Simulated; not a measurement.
# Magnetic order of Fe₂B against temperature

Fe₂B in the tetragonal space group I4/mcm; a = 5.099 Å and c = 4.240 Å. Exchange couplings were computed with PBE (a plane-wave cutoff of 420 eV and 10 × 10 × 10 k-points), in the ferromagnetic state. A classical Heisenberg model with these couplings (pairs out to 8.5 Å, 864 spins in a periodic cell) was then sampled by Monte Carlo. The order parameter is 1 when all spins follow the pattern of the state that the couplings come from.

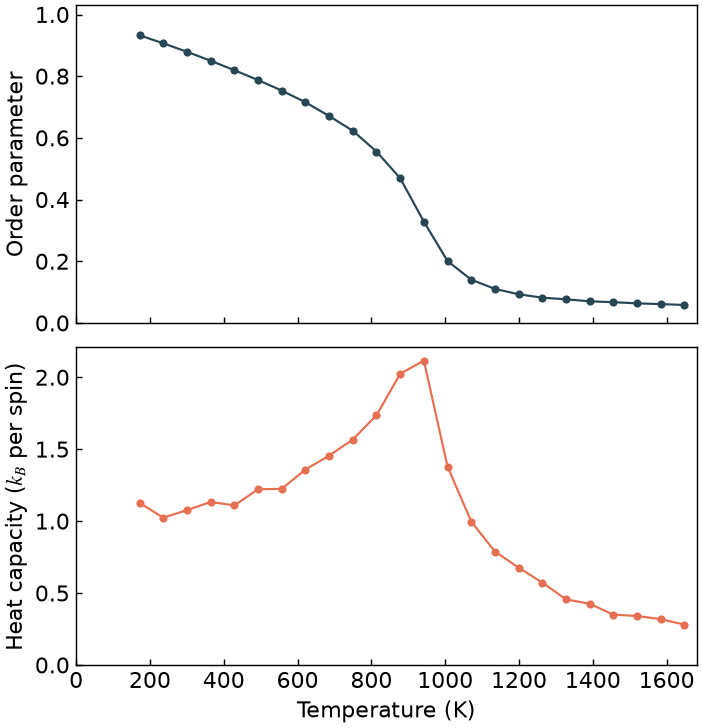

The heat capacity is highest at 942 K, and the order parameter falls through one half at 856 K. Mean-field theory with the same couplings gives 1433 K, 52 % more: it leaves out fluctuations, and the small cell moves the peak down by a few per cent too. Above the transition the order parameter doesn't drop to zero, because the cell holds only 864 spins. In experiment too, the crystal is a ferromagnet.

The run (SCF, exchange couplings and bands, from a saved state, PBE, spin-polarised, Fe2B, 6 atoms, k-mesh 10×10×10, cutoff 420 eV) took 32 min on 4 threads of Arm Neoverse V1, shared host. The earlier runs whose files it reads are not counted.
